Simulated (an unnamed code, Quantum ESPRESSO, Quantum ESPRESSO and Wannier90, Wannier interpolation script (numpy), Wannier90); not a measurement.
# MnPt3: anomalous Hall and Nernst conductivities from Wannier functions

How large a transverse current does the Berry curvature of MnPt3 drive, and how does it follow the filling?

Program: Quantum ESPRESSO and Wannier90. Level of theory: PBE, plane waves, spinors with spin–orbit coupling; Wannier interpolation. Results are calculated unless marked as measured.

## 1. The starting structure

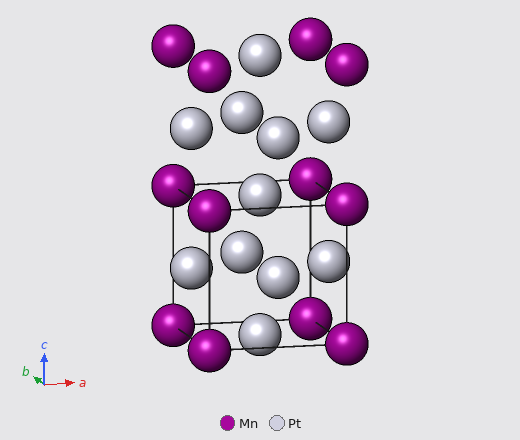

The cell as given, slightly off an axis (manganese purple, platinum light grey). 1×1×2 cells are drawn. Some periodic images of atoms are drawn too.

Coordinates:

```cif
data_structure
_symmetry_space_group_name_H-M 'P 1'
_symmetry_Int_Tables_number 1
_cell_length_a 3.9000
_cell_length_b 3.9000
_cell_length_c 3.9000
_cell_angle_alpha 90.000
_cell_angle_beta 90.000
_cell_angle_gamma 90.000
_cell_volume 59.32
loop_
_atom_site_label
_atom_site_type_symbol
_atom_site_fract_x
_atom_site_fract_y
_atom_site_fract_z
_atom_site_occupancy
Mn1 Mn 0.00000 0.00000 0.00000 1
Pt2 Pt 0.00000 0.50000 0.50000 1
Pt3 Pt 0.50000 0.00000 0.50000 1
Pt4 Pt 0.50000 0.50000 0.00000 1
```

The cell is taken from the Crystallography Open Database. 

## 2. Self-consistent run

Anomalous and spin Hall currents need spin–orbit coupling here, so the states are spinors from the start. The run fixes the density and the energy scale for the windows of the Wannier step. With the coupling on, the direction of the moments lowers the symmetry and decides which components may be finite.

Starting order: parallel moments, majority spin along (0.00, 0.00, 1.00).

Contents of scf.in:

```
&control
  calculation = 'scf', prefix = 'w', outdir = './tmp', pseudo_dir = './pseudo'
/
&system
  ibrav = 0, nat = 4, ntyp = 2
  ecutwfc = 82
  occupations = 'smearing', smearing = 'fd', degauss = 0.003675
  nbnd = 107
  noncolin = .true., lspinorb = .true.
  starting_magnetization(1) = 0.350, angle1(1) = 0.0000, angle2(1) = 0.0000
/
&electrons
  conv_thr = 1e-09, mixing_beta = 0.4, mixing_mode = 'plain', electron_maxstep = 100
/
CELL_PARAMETERS angstrom
 3.90000000 0.00000000 0.00000000
 0.00000000 3.90000000 0.00000000
 0.00000000 0.00000000 3.90000000
ATOMIC_SPECIES
 Mn 1.0 Mn.upf
 Pt 1.0 Pt.upf
ATOMIC_POSITIONS crystal
 Mn 0.00000000 0.00000000 0.00000000
 Pt 0.00000000 0.50000000 0.50000000
 Pt 0.50000000 0.00000000 0.50000000
 Pt 0.50000000 0.50000000 0.00000000
K_POINTS automatic
 6 6 6 0 0 0
```

Command:

```bash
$ OMP_NUM_THREADS=1 mpirun -n 8 pw.x -nk 8 -in scf.in > scf.out
```

Log:

```text
[excerpt: banner, timings and solver notes left out]
Program PWSCF v.7.5 starts
     bravais-lattice index     =            0
     lattice parameter (alat)  =       7.3699  a.u.
     unit-cell volume          =     400.3045 (a.u.)^3
     number of atoms/cell      =            4
     number of atomic types    =            2
     number of electrons       =        69.00
     number of Kohn-Sham states=          107
     kinetic-energy cutoff     =      82.0000  Ry
     charge density cutoff     =     328.0000  Ry
     scf convergence threshold =      1.0E-09
     mixing beta               =       0.4000
     number of iterations used =            8  plain     mixing
     Exchange-correlation= PBE
                           (   1   4   3   4   0   0   0)
     Noncollinear calculation with spin-orbit
     celldm(1)=   7.369932  celldm(2)=   0.000000  celldm(3)=   0.000000
     celldm(4)=   0.000000  celldm(5)=   0.000000  celldm(6)=   0.000000
     crystal axes: (cart. coord. in units of alat)
               a(1) = (   1.000000   0.000000   0.000000 )
               a(2) = (   0.000000   1.000000   0.000000 )
               a(3) = (   0.000000   0.000000   1.000000 )
     reciprocal axes: (cart. coord. in units 2 pi/alat)
               b(1) = (  1.000000  0.000000  0.000000 )
               b(2) = (  0.000000  1.000000  0.000000 )
               b(3) = (  0.000000  0.000000  1.000000 )
     PseudoPot. # 1 for Mn read from file:
     ./pseudo/Mn.upf
     Pseudo is Norm-conserving + core correction, Zval = 15.0
     Generated using ONCVPSP code by D. R. Hamann
     PseudoPot. # 2 for Pt read from file:
     ./pseudo/Pt.upf
     Pseudo is Norm-conserving + core correction, Zval = 18.0
     Generated using ONCVPSP code by D. R. Hamann
     atomic species   valence    mass     pseudopotential
     Mn               15.00     1.00000     Mn( 1.00)
     Pt               18.00     1.00000     Pt( 1.00)
     16 Sym. Ops., with inversion, found
   Cartesian axes
     site n.     atom                  positions (alat units)
         1        Mn     tau(   1) = (   0.0000000   0.0000000   0.0000000  )
         2        Pt     tau(   2) = (   0.0000000   0.5000000   0.5000000  )
         3        Pt     tau(   3) = (   0.5000000   0.0000000   0.5000000  )
         4        Pt     tau(   4) = (   0.5000000   0.5000000   0.0000000  )
     number of k points=    40  Fermi-Dirac smearing, width (Ry)=  0.0037
                       cart. coord. in units 2pi/alat
[... cut ...]
    23.1125  23.3400  23.6080  23.9207  24.0275  24.1940  24.9657  25.1079
    26.8843  27.4398  27.5616  28.2281  29.4762  29.8525  30.3112  31.1665
    36.7073  36.9146  37.0010  37.0516  37.0814  37.1468  37.3750  37.4009
    37.5760  38.1442  38.6163  38.6458  39.6826  39.9762  40.1546  40.2463
    40.4994  40.5629  41.3230
          k =-0.5000-0.5000 0.3333 (  4988 PWs)   bands (ev):
   -76.7037 -76.7037 -76.7002 -76.6193 -76.6193 -76.6172 -59.2788 -55.4726
   -41.9639 -41.9615 -41.9609 -41.9363 -41.9356 -41.9276 -28.6731 -28.2712
   -27.7580 -27.2130 -27.1623 -27.1547 -27.1340 -27.0118 -27.0038 -26.9839
   -26.9826 -26.8398 -26.8384 -26.7957 -26.7929 -24.4469 -24.0476 -23.7020
    14.8731  14.9394  14.9595  15.0404  15.0632  15.1053  15.1533  15.2855
    17.3155  17.3345  17.3603  17.3730  18.0062  18.1608  18.2358  18.2714
    18.3293  18.4449  18.6450  18.6855  18.7508  18.8192  19.3125  19.5019
    19.6133  19.6646  19.7524  19.8128  20.1102  20.2332  20.3194  20.8810
    20.9866  21.0764  21.1337  21.4631  21.5987  22.0237  22.2745  22.8053
    22.8903  22.9052  22.9206  23.3834  23.7256  23.8951  24.3291  24.5008
    27.5247  27.7863  27.8817  28.2145  28.3235  28.3521  29.3964  30.4153
    36.7004  36.8142  36.8256  36.8304  36.9538  36.9602  36.9650  36.9727
    38.7394  39.1179  39.2459  39.5197  39.8355  39.9041  40.1087  40.1214
    40.9228  41.1620  41.6662
     the Fermi energy is    21.7121 ev
!    total energy              =   -1002.79961498 Ry
     estimated scf accuracy    <          1.3E-10 Ry
     smearing contrib. (-TS)   =      -0.00242405 Ry
     internal energy E=F+TS    =   -1002.79719093 Ry
     The total energy is F=E-TS. E is the sum of the following terms:
     one-electron contribution =    -249.01699356 Ry
     hartree contribution      =     168.59532372 Ry
     xc contribution           =    -179.85145085 Ry
     ewald contribution        =    -742.52407023 Ry
     total magnetization       =    -0.00    -0.00     4.13 Bohr mag/cell
     absolute magnetization    =     4.38 Bohr mag/cell
     convergence has been achieved in  14 iterations
     XML data file, charge density, pseudopotentials, collected wavefunctions
     Called by init_run:
     Called by electrons:
     Called by c_bands:
     Called by *egterg:
     Called by h_psi:
                                        0.00s GPU  (     280 calls)
     General routines
     Parallel routines
=------------------------------------------------------------------------------=
   JOB DONE.
=------------------------------------------------------------------------------=
=------------------------------------------------------------------------------=
   JOB DONE.
=------------------------------------------------------------------------------=
```

It took 6.1 min on 8 MPI ranks of Arm Neoverse N1, shared host.

This step gave:

| Quantity | Value |
| --- | --- |
| Fermi energy | 21.71 eV |
| magnetization | 0, 0, 4.13 μB |
| absolute magnetization | 4.38 μB |

Spin moment in the sphere by atom:

```csv
atom,x (μB),y (μB),z (μB),size
Mn1,0.00,0.00,3.77,3.77
Pt2,0.00,0.00,0.11,0.11
Pt3,0.00,0.00,0.11,0.11
Pt4,0.00,0.00,0.11,0.11
```

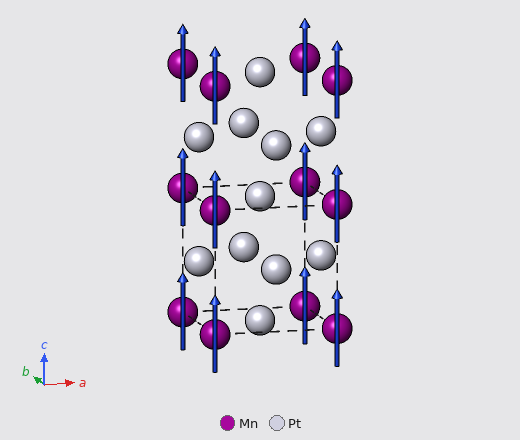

Spin moment in the sphere as arrows, the longest 3.77 μB. 1×1×2 cells are drawn. Some periodic images of atoms are drawn too.

The run ends ferromagnetic, in the typed pattern.

## 3. Reference path

A path that lies mostly off the mesh serves as the test of the interpolation.

Contents of bands.in:

```
&control
  calculation = 'bands', prefix = 'w', outdir = './tmp', pseudo_dir = './pseudo', verbosity = 'low'
/
&system
  ibrav = 0, nat = 4, ntyp = 2
  ecutwfc = 82
  occupations = 'smearing', smearing = 'fd', degauss = 0.003675
  nbnd = 107
  noncolin = .true., lspinorb = .true.
  starting_magnetization(1) = 0.350, angle1(1) = 0.0000, angle2(1) = 0.0000
/
&electrons
  conv_thr = 1e-09, mixing_beta = 0.4, mixing_mode = 'plain', electron_maxstep = 100, diago_full_acc = .true.
/
CELL_PARAMETERS angstrom
 3.90000000 0.00000000 0.00000000
 0.00000000 3.90000000 0.00000000
 0.00000000 0.00000000 3.90000000
ATOMIC_SPECIES
 Mn 1.0 Mn.upf
 Pt 1.0 Pt.upf
ATOMIC_POSITIONS crystal
 Mn 0.00000000 0.00000000 0.00000000
 Pt 0.00000000 0.50000000 0.50000000
 Pt 0.50000000 0.00000000 0.50000000
 Pt 0.50000000 0.50000000 0.00000000
K_POINTS crystal_b
6
 0.00000000 0.00000000 0.00000000 10
 0.00000000 0.50000000 0.00000000 10
 0.50000000 0.50000000 0.00000000 10
 0.00000000 0.00000000 0.00000000 10
 0.50000000 0.50000000 0.50000000 10
 0.00000000 0.50000000 0.00000000 10
```

Command:

```bash
$ OMP_NUM_THREADS=1 mpirun -n 8 pw.x -nk 8 -in bands.in > bands.out
```

Log:

```text
[excerpt: banner, timings and solver notes left out]
[banner, memory and clock lines left out]
     bravais-lattice index     =            0
     lattice parameter (alat)  =       7.3699  a.u.
     unit-cell volume          =     400.3045 (a.u.)^3
     number of atoms/cell      =            4
     number of atomic types    =            2
     number of electrons       =        69.00
     number of Kohn-Sham states=          107
     kinetic-energy cutoff     =      82.0000  Ry
     charge density cutoff     =     328.0000  Ry
     Exchange-correlation= PBE
[...]
19.6664  19.7096  19.7317  19.7783  19.8277  19.8326  19.8339  19.8564
    19.8960  20.4601  21.0493  21.1205  21.3760  22.2499  22.3672  22.6454
    22.6481  23.2089  23.4945  24.3104  28.5687  28.5848  29.1806  29.1999
    29.2138  29.5876  29.5897  29.9961  30.0600  30.2677  30.3170  30.3191
    32.0568  32.7199  33.6359  33.9408  37.1381  37.1907  38.1156  38.2896
    38.3049  38.3846  38.7482  38.7543  39.2656  39.5626  39.5638  39.6130
    40.0166  40.0480  41.7167
     XML data file, pseudopotentials, collected wavefunctions
                                        0.00s GPU  (     287 calls)
                                        0.00s GPU  (     287 calls)
```

The job ended after 4.8 min (8 MPI ranks; 38 min of CPU time).

## 4. Non-self-consistent run

This interface needs every point of a uniform mesh, without symmetry, and many empty states for the outer window.

Contents of nscf.in:

```
&control
  calculation = 'nscf', prefix = 'w', outdir = './tmp', pseudo_dir = './pseudo', verbosity = 'low'
/
&system
  ibrav = 0, nat = 4, ntyp = 2
  ecutwfc = 82
  occupations = 'smearing', smearing = 'fd', degauss = 0.003675
  nbnd = 178
  noncolin = .true., lspinorb = .true.
  starting_magnetization(1) = 0.350, angle1(1) = 0.0000, angle2(1) = 0.0000
  nosym = .true., noinv = .true.
/
&electrons
  conv_thr = 1e-09, mixing_beta = 0.4, mixing_mode = 'plain', electron_maxstep = 100, diago_full_acc = .true.
/
CELL_PARAMETERS angstrom
 3.90000000 0.00000000 0.00000000
 0.00000000 3.90000000 0.00000000
 0.00000000 0.00000000 3.90000000
ATOMIC_SPECIES
 Mn 1.0 Mn.upf
 Pt 1.0 Pt.upf
ATOMIC_POSITIONS crystal
 Mn 0.00000000 0.00000000 0.00000000
 Pt 0.00000000 0.50000000 0.50000000
 Pt 0.50000000 0.00000000 0.50000000
 Pt 0.50000000 0.50000000 0.00000000
K_POINTS crystal
64
 0.0000000000 0.0000000000 0.0000000000 0.01562500
 0.0000000000 0.0000000000 0.2500000000 0.01562500
 0.0000000000 0.0000000000 0.5000000000 0.01562500
 ... (the rest of the uniform mesh)
```

Command:

```bash
$ OMP_NUM_THREADS=1 mpirun -n 8 pw.x -nk 8 -in nscf.in > nscf.out
```

Log:

```text
[excerpt: banner, timings and solver notes left out]
[banner, memory and clock lines left out]
     bravais-lattice index     =            0
     lattice parameter (alat)  =       7.3699  a.u.
     unit-cell volume          =     400.3045 (a.u.)^3
     number of atoms/cell      =            4
     number of atomic types    =            2
     number of electrons       =        69.00
     number of Kohn-Sham states=          178
     kinetic-energy cutoff     =      82.0000  Ry
     charge density cutoff     =     328.0000  Ry
[...]
56.4248  56.4732  56.6582  56.6618  58.0788  58.0925  58.3954  58.4301
    58.6098  58.6122  59.0638  59.6986  59.7203  59.8813  60.0434  60.1141
    61.4682  61.5900  61.6691  62.0379  62.1801  62.3059  63.3064  63.4192
    63.7180  63.8085  64.3067  64.3657  64.8827  64.9764  65.2712  65.4220
    65.9654  66.4500
     the Fermi energy is    21.5368 ev
     (compare with:    21.7121 eV, computed in scf)
     XML data file, pseudopotentials, collected wavefunctions
                                        0.00s GPU  (     320 calls)
                                        0.00s GPU  (     320 calls)
```

Run time: 12 min. Hardware: 8 MPI ranks; 1.6 h of CPU time.

## 5. The interface to Wannier90

Overlaps between neighbouring points give spreads and the position operator; the spin matrices serve the spin current.

Contents of pw2wan.in:

```
&inputpp
  outdir = './tmp', prefix = 'w', seedname = 'w'
  write_mmn = .true., write_amn = .true., write_spn = .true., spn_formatted = .true.
/
```

Command:

```bash
$ OMP_NUM_THREADS=1 mpirun -n 8 pw2wannier90.x -in pw2wan.in > pw2wannier90.out
```

Log:

```text
[excerpt: banner, timings and solver notes left out]
[banner, memory and clock lines left out]
     Reading nscf_save data
     ./tmp/w.save/
     IMPORTANT: XC functional enforced from input :
     Exchange-correlation= PBE
                           (   1   4   3   4   0   0   0)
     Any further DFT definition will be discarded
     Please, verify this is what you really want
     Reading collected, re-writing distributed wavefunctions
      Spin CASE ( non-collinear )
  Wannier mode is: standalone
  -----------------
  *** Reading nnkp
  -----------------
[...]
0.000000    0.000000    0.000000  1  1  1    1.000000
[... cut ...]
  *** Compute  A projections
  Number of local k points =       64
  AMN calculated
  ---------------
  *** Compute  M
  ---------------
  Number of local k points =       64
  MMN calculated
  ------------------
  *** Compute  Spin
  ------------------
  Number of local k points =       64
  SPIN calculated
  *** Orbital terms are not computed
  *** SHC terms are not computed
  ----------------
  *** Write bands
  ----------------
  *** Plot info is not printed
  *** Parity info is not printed
  ------------
  *** Stop pp
  ------------
     Internal routines:
     Internal routines:
```

Wall time 89 s (8 MPI ranks).

(Continued in part 2 of 3.)

[Logs and program files are shortened in this print: banners, set-up blocks, solver, clock and traceback lines can be left out without a mark of their own.]

[Logs are printed without paths, hosts, clocks, repeated set-up lines and the standing remarks that a program may print on its own settings, such as how far it seeks lower states.]

[Hosts, paths, dates, database ids (printed as entryN), source tags and the programs' standing remarks are cut or masked in the printed files.]

[Where a cell is said to come from a database of computed structures, the database is the Materials Project.]

[Lattice constants of own cells that a recipe calls measured were typed without a cited source.]
